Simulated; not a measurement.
# The band structure of CsCl

CsCl, cubic, space group Pm3̄m (No. 221), with a = 4.123 Å. The plot shows bands taken from a PBEsol calculation by the program (a plane-wave cutoff of 300 eV and 6 × 6 × 6 k-points). Dots are the computed points. Zero is the top of the valence band.

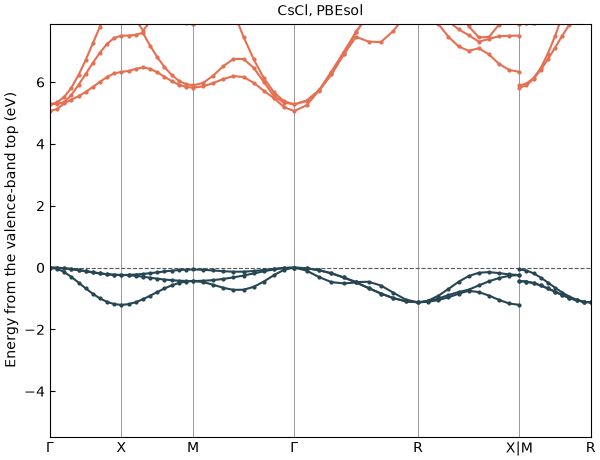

Both band edges lie at Γ on this path. The gap is 5.06 eV and direct on this path, to within 0.01 eV. The top valence bands (3 of them) reach down to −1.2 eV. PBEsol as a rule gives too small a gap, so the measured one is probably larger. The run leaves out spin–orbit coupling, which splits some of these bands by up to a few tenths of an eV.

| point | highest filled (eV) | lowest empty (eV) | difference (eV) |
| --- | --- | --- | --- |
| Γ | 0.00 | 5.06 | 5.06 |
| X | −0.24 | 6.33 | 6.57 |
| M | −0.06 | 5.82 | 5.88 |
| R | −1.12 | 8.42 | 9.55 |

Some of these levels lie outside the frame of the plot.

Cost of the run (SCF, optical response and bands, PBEsol, CsCl, 2 atoms, k-mesh 6×6×6, cutoff 300 eV, dense mesh 8×8×8): 3.4 s of wall time on 4 threads of Arm Neoverse V2, shared host.
